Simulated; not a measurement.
# SiH₂− (doublet): correlated methods under varied settings at a displaced geometry (v2)

What do other methods and options give for SiH₂− (doublet) at this geometry, and how long do they take?

Computed with an electronic-structure code, Gaussian basis. Level: the settings change from run to run.

17 further runs of the same task are left out: 6 that didn't finish, 11 set aside as unsound or not needed.

## Step 1: The geometry

The geometry is a PBE0/def2-TZVPD stationary point (not a proven minimum) with its atoms shifted at random (size 0.100 Å).

3 atoms, charge -1, spin multiplicity 2.

Atoms are counted from 1 here; the program's logs count them from 0.

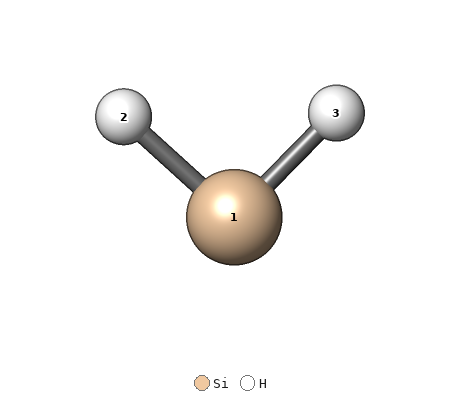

The structure; silicon light orange, hydrogen white; atoms are numbered from 1 in the order of the file.

## Step 2: BCCD/def2-SVP

Input file in.yaml:

```yaml
crystal:
  periodic: [false, false, false]
  atoms:
    - {symbol: Si, position_ang: [0.008476, -0.071735, -0.000503]}
    - {symbol: H, position_ang: [-0.156398, 1.015638, 1.126891]}
    - {symbol: H, position_ang: [-0.079778, 0.983215, -1.112889]}
basis:
  gaussian: {orbitals: def2-SVP}
total_charge: -1
magnetization: {spin_polarized: false, initial_magnetization: 1}
hamiltonian: {xc: {name: PBE0}, pseudopotentials: {relativity: scalar}}
correlation: {method: bccd, electrons: valence}
```

Launch:

```console
> dft run in.yaml --threads 1 --pin off --events-out ev --progress --plain --max-ram 2393MiB
```

The program printed:

```text
Functional definition: PBE0
  name "PBE0"
  cite "Adamo & Barone, J. Chem. Phys. 110, 6158 (1999) doi:10.1063/1.478522"
  cite "Perdew, Burke & Ernzerhof, Phys. Rev. Lett. 77, 3865 (1996) doi:10.1103/PhysRevLett.77.3865"
  parent pbe
  parameter a = 0.25
  parameter kappa = 0.804
  parameter beta = 0.06672455060314922
  exchange = (1 - a)*pbe_x(kappa = kappa, mu = beta*pi^2/3) + a*exact_x
  correlation = pbe_c(beta = beta)
272 factors; integrals over basis functions are off by at most 8.9e-4 eV
mean field evaluation 1: about -7917.3343 eV, gradient 5.5e0 eV
mean field evaluation 2: about -7917.3405 eV, gradient 5.5e0 eV
mean field evaluation 4: about -7917.4469 eV, gradient 3.2e-1 eV
mean field evaluation 8: about -7917.4474 eV, gradient 9.2e-3 eV
mean field evaluation 16: about -7917.4474 eV, gradient 1.6e-6 eV
mean field -7917.44740922 eV, -290.9608256503 hartree, gradient 1.6e-6 eV, S^2 0.750000; 0 other end points of the search recorded, 0 dependent functions left out
5 core orbitals not correlated: weight in the atoms' cores, before any rotation towards them, 1.000 or more for the frozen orbitals, at most 0.000 for the correlated occupied ones
reference -7904.13518760 eV, -290.4716105291 hartree; 4, 3 occupied and 19, 20 virtual orbitals, 272 factors
second order -2.65457278 eV of doubles, -0.12733894 eV of singles
cycle   1  -3.23790715 eV  change   -4.6e-1 eV  update   5.5e-2
cycle   2  -3.39182290 eV  change   -1.5e-1 eV  update   1.8e-2
cycle   3  -3.40460856 eV  change   -1.3e-2 eV  update   4.3e-3
cycle   4  -3.40460021 eV  change    8.3e-6 eV  update   1.5e-3
cycle   5  -3.40451047 eV  change    9.0e-5 eV  update   5.3e-4
cycle   6  -3.40456899 eV  change   -5.9e-5 eV  update   1.4e-4
cycle   7  -3.40459400 eV  change   -2.5e-5 eV  update   4.2e-5
cycle   8  -3.40459406 eV  change   -5.1e-8 eV  update   1.3e-5
cycle   9  -3.40459018 eV  change    3.9e-6 eV  update   4.0e-6
Total energy: -7907.53977778 eV, -290.5967269104 hartree
Relativity: scalar
```

Wall time 0.69 s (1 thread of Arm Neoverse V2, shared host).

From the report: correlation -3.4046 eV; largest double amplitude 0.08.

## Step 3: HF/def2-mTZVP

Input file in.yaml:

```yaml
crystal:
  periodic: [false, false, false]
  atoms:
    - {symbol: Si, position_ang: [0.008476, -0.071735, -0.000503]}
    - {symbol: H, position_ang: [-0.156398, 1.015638, 1.126891]}
    - {symbol: H, position_ang: [-0.079778, 0.983215, -1.112889]}
basis:
  gaussian: {orbitals: def2-mTZVP}
total_charge: -1
magnetization: {spin_polarized: true, initial_magnetization: 1}
hamiltonian: {xc: hf}
scf: {lower_state_search: off}
output: {orbitals: {seedname: orbitals}}
```

Launched as before.

The program printed:

```text
Functional definition: HF
  name "HF"
  cite "Fock, Z. Phys. 61, 126 (1930) doi:10.1007/BF01340294"
  parent pbe
  exchange = exact_x
  correlation = 0
these checks for a lower state are left out or cut short: stability, starts, cluster_reference, orbital_swaps, neighbouring_geometries, increment
255 factors; integrals over basis functions are off by at most 7.6e-4 eV
mean field evaluation 1: about -7891.5602 eV, gradient 6.8e0 eV
mean field evaluation 2: about -7891.5605 eV, gradient 6.8e0 eV
mean field evaluation 4: about -7892.1645 eV, gradient 7.7e-1 eV
mean field evaluation 8: about -7892.1757 eV, gradient 2.6e-3 eV
mean field -7892.17569338 eV, -290.0321072229 hartree, gradient 4.5e-6 eV, S^2 0.762603; 0 other end points of the search recorded, 0 dependent functions left out
reference -7892.17569338 eV, -290.0321072229 hartree; 9, 8 occupied and 19, 20 virtual orbitals, 255 factors
Total energy: -7892.17569338 eV, -290.0321072229 hartree
Checks for a lower state left out: stability, starts, cluster_reference, orbital_swaps, neighbouring_geometries, increment
```

It took 0.09 s on 1 thread of Arm Neoverse V2, shared host.

From the report: ⟨S²⟩ of the determinant 0.763 (pure doublet: 0.75).

## Step 4: MP2 on UHF/6-31G*

Edit in.yaml of step 3 so:

```diff
@@ -7,7 +7,6 @@
 basis:
-  gaussian: {orbitals: def2-mTZVP}
+  gaussian: {orbitals: "6-31G*"}
 total_charge: -1
 magnetization: {spin_polarized: true, initial_magnetization: 1}
-hamiltonian: {xc: hf}
-scf: {lower_state_search: off}
-output: {orbitals: {seedname: orbitals}}
+correlation: {method: mp2, electrons: outside_noble_gas}
+output: {forces: true}
```

Launched as before.

The program printed:

```text
Functional definition: HF
  name "HF"
  cite "Fock, Z. Phys. 61, 126 (1930) doi:10.1007/BF01340294"
  parent pbe
  exchange = exact_x
  correlation = 0
229 factors; integrals over basis functions are off by at most 7.3e-4 eV
mean field evaluation 1: about -7891.0440 eV, gradient 6.5e0 eV
mean field evaluation 2: about -7891.0531 eV, gradient 6.5e0 eV
mean field evaluation 4: about -7891.5945 eV, gradient 6.5e-1 eV
mean field evaluation 8: about -7891.6026 eV, gradient 1.8e-3 eV
mean field -7891.60255973 eV, -290.0110449498 hartree, gradient 9.6e-6 eV, S^2 0.762974; 0 other end points of the search recorded, 0 dependent functions left out
5 core orbitals not correlated: weight in the atoms' cores, before any rotation towards them, 1.000 or more for the frozen orbitals, at most 0.000 for the correlated occupied ones
reference -7891.60255973 eV, -290.0110449498 hartree; 4, 3 occupied and 14, 15 virtual orbitals, 229 factors
second order -1.94284483 eV of doubles, -0.00000000 eV of singles
the calculation of the forces begins
Total energy: -7893.54540457 eV, -290.0824431806 hartree
Atom 0 at     0.008476    -0.071735    -0.000503 Å, force    -0.021731     0.080804     0.375419 eV/Å
Atom 1 at    -0.156398     1.015638     1.126891 Å, force     0.033069    -0.220122    -0.218761 eV/Å
Atom 2 at    -0.079778     0.983215    -1.112889 Å, force    -0.011338     0.139319    -0.156658 eV/Å
Dipole moment:    -0.018425     0.162309    -0.022024 e Å
```

Run time: 0.15 s. Hardware: 1 thread of Arm Neoverse V2, shared host.

From the report: ⟨S²⟩ of the determinant 0.763 (pure doublet: 0.75).

## Step 5: HF/def2-SVPD

Edit in.yaml of step 4 so:

```diff
@@ -7,6 +7,7 @@
 basis:
-  gaussian: {orbitals: "6-31G*"}
+  gaussian: {orbitals: def2-SVPD}
 total_charge: -1
 magnetization: {spin_polarized: true, initial_magnetization: 1}
-correlation: {method: mp2, electrons: outside_noble_gas}
-output: {forces: true}
+hamiltonian: {xc: hf}
+accuracy: high
+output: {orbitals: {seedname: orbitals}}
```

Same command.

The program printed:

```text
Functional definition: HF
  name "HF"
  cite "Fock, Z. Phys. 61, 126 (1930) doi:10.1007/BF01340294"
  parent pbe
  exchange = exact_x
  correlation = 0
706 factors; integrals over basis functions are off by at most 3.9e-9 eV
mean field evaluation 1: about -7888.9996 eV, gradient 6.8e0 eV
mean field evaluation 2: about -7889.0091 eV, gradient 6.9e0 eV
mean field evaluation 4: about -7889.6190 eV, gradient 8.1e-1 eV
mean field evaluation 8: about -7889.6369 eV, gradient 4.0e-3 eV
mean field -7889.63689819 eV, -289.9388082204 hartree, gradient 2.9e-8 eV, S^2 0.777587; 0 other end points of the search recorded, 0 dependent functions left out
reference -7889.63689819 eV, -289.9388082204 hartree; 9, 8 occupied and 31, 32 virtual orbitals, 706 factors
Total energy: -7889.63689819 eV, -289.9388082204 hartree
```

It took 0.27 s on 1 thread of Arm Neoverse V2, shared host.

From the report: ⟨S²⟩ of the determinant 0.778 (pure doublet: 0.75).

## Step 6: HF/6-31G*

Edit in.yaml of step 5 so:

```diff
@@ -7,7 +7,8 @@
 basis:
-  gaussian: {orbitals: def2-SVPD}
+  gaussian: {orbitals: "6-31G*"}
 total_charge: -1
 magnetization: {spin_polarized: true, initial_magnetization: 1}
-hamiltonian: {xc: hf}
+hamiltonian: {xc: hf, pseudopotentials: {relativity: none}}
 accuracy: high
-output: {orbitals: {seedname: orbitals}}
+scf: {lower_state_search: light}
+output: {forces: true, orbitals: {seedname: orbitals}}
```

Launched as before.

The program printed:

```text
Functional definition: HF
  name "HF"
  cite "Fock, Z. Phys. 61, 126 (1930) doi:10.1007/BF01340294"
  parent pbe
  exchange = exact_x
  correlation = 0
400 factors; integrals over basis functions are off by at most 3.5e-9 eV
mean field evaluation 1: about -7891.0422 eV, gradient 6.5e0 eV
mean field evaluation 2: about -7891.0544 eV, gradient 6.5e0 eV
mean field evaluation 4: about -7891.5956 eV, gradient 6.5e-1 eV
mean field evaluation 8: about -7891.6026 eV, gradient 2.0e-3 eV
mean field -7891.60259232 eV, -290.0110461473 hartree, gradient 3.6e-8 eV, S^2 0.762974; 0 other end points of the search recorded, 0 dependent functions left out
the calculation of the forces begins
reference -7891.60259232 eV, -290.0110461473 hartree; 9, 8 occupied and 14, 15 virtual orbitals, 400 factors
Total energy: -7891.60259232 eV, -290.0110461473 hartree
Atom 0 at     0.008476    -0.071735    -0.000503 Å, force    -0.035728     0.201614     0.367729 eV/Å
Atom 1 at    -0.156398     1.015638     1.126891 Å, force     0.040022    -0.276630    -0.227672 eV/Å
Atom 2 at    -0.079778     0.983215    -1.112889 Å, force    -0.004294     0.075016    -0.140057 eV/Å
Dipole moment:    -0.014507     0.129845    -0.024787 e Å
```

It took 0.21 s on 1 thread of Arm Neoverse V2, shared host.

From the report: ⟨S²⟩ of the determinant 0.763 (pure doublet: 0.75).

## Step 7: CCSD(T) on UHF/def2-TZVP

Input file in.yaml:

```yaml
crystal:
  periodic: [false, false, false]
  atoms:
    - {symbol: Si, position_ang: [0.008476, -0.071735, -0.000503]}
    - {symbol: H, position_ang: [-0.156398, 1.015638, 1.126891]}
    - {symbol: H, position_ang: [-0.079778, 0.983215, -1.112889]}
basis:
  gaussian: {orbitals: def2-TZVP}
total_charge: -1
magnetization: {spin_polarized: true, initial_magnetization: 1}
hamiltonian: {pseudopotentials: {relativity: none}}
correlation: {method: ccsd_t, electrons: valence}
```

Launched as before.

The program printed:

```text
Functional definition: HF
  name "HF"
  cite "Fock, Z. Phys. 61, 126 (1930) doi:10.1007/BF01340294"
  parent pbe
  exchange = exact_x
  correlation = 0
318 factors; integrals over basis functions are off by at most 7.3e-4 eV
mean field evaluation 1: about -7891.7499 eV, gradient 7.2e0 eV
mean field evaluation 2: about -7891.7524 eV, gradient 7.2e0 eV
mean field evaluation 4: about -7892.4256 eV, gradient 1.1e0 eV
mean field evaluation 8: about -7892.4464 eV, gradient 8.5e-4 eV
mean field evaluation 16: about -7891.7501 eV, gradient 7.2e0 eV
mean field evaluation 32: about -7890.0681 eV, gradient 1.4e-2 eV
mean field evaluation 64: about -7888.7441 eV, gradient 3.4e-2 eV
mean field -7892.44638298 eV, -290.0420548822 hartree, gradient 2.7e-6 eV, S^2 0.774305; 1 other end points of the search recorded, 0 dependent functions left out
determinant -7892.44638298 eV, -290.0420548822 hartree, with singles and doubles -7896.36622415 eV, -290.1861063882 hartree
determinant -7890.06807726 eV, -289.9546537590 hartree, with singles and doubles -7894.08088836 eV, -290.1021218469 hartree
5 core orbitals not correlated: weight in the atoms' cores, before any rotation towards them, 1.000 or more for the frozen orbitals, at most 0.000 for the correlated occupied ones
reference -7892.44638298 eV, -290.0420548822 hartree; 4, 3 occupied and 40, 41 virtual orbitals, 318 factors
second order -3.12837344 eV of doubles, -0.00000000 eV of singles
cycle   1  -3.86613661 eV  change   -2.0e-1 eV  update   1.7e-2
cycle   2  -3.87239252 eV  change   -6.3e-3 eV  update   4.2e-3
cycle   3  -3.87415059 eV  change   -1.8e-3 eV  update   1.5e-3
cycle   4  -3.87470109 eV  change   -5.5e-4 eV  update   5.0e-4
cycle   5  -3.87473993 eV  change   -3.9e-5 eV  update   1.9e-4
cycle   6  -3.87478804 eV  change   -4.8e-5 eV  update   6.3e-5
cycle   7  -3.87480997 eV  change   -2.2e-5 eV  update   2.2e-5
cycle   8  -3.87480569 eV  change    4.3e-6 eV  update   7.2e-6
perturbative correction -0.13040173 eV, -0.0047921753 hartree
Total energy: -7896.45159041 eV, -290.1892435403 hartree
```

It took 0.81 s on 1 thread of Arm Neoverse V2, shared host.

From the report: ⟨S²⟩ of the determinant 0.774 (pure doublet: 0.75); correlation -4.0052 eV; T1 0.019; largest double amplitude 0.06.

## Step 8: The runs in one table

| level | correlated | functions | energy (eV) | time |
| --- | --- | --- | --- | --- |
| BCCD/def2-SVP (on PBE0 orbitals, relativity set) | valence | 28 | -7907.5398 | 0.69 s |
| HF/def2-mTZVP |  | 28 | -7892.1757 | 0.09 s |
| MP2 on UHF/6-31G* | outside noble gas | 23 | -7893.5454 | 0.15 s |
| HF/def2-SVPD |  | 40 | -7889.6369 | 0.27 s |
| HF/6-31G* |  | 23 | -7891.6026 | 0.21 s |
| CCSD(T) on UHF/def2-TZVP | valence | 49 | -7896.4516 | 0.81 s |

## Step 9: Outcome

```
quantity                             value
    runs                                 6
quickest             HF/def2-mTZVP, 0.09 s
 slowest  CCSD(T) on UHF/def2-TZVP, 0.81 s
```

What this shows: Total energies in different bases, with other cores or another treatment of relativity can't be set against each other. CCSD(T) on UHF/def2-TZVP took 9 times as long as HF/def2-mTZVP; the jobs differ in more than the method.
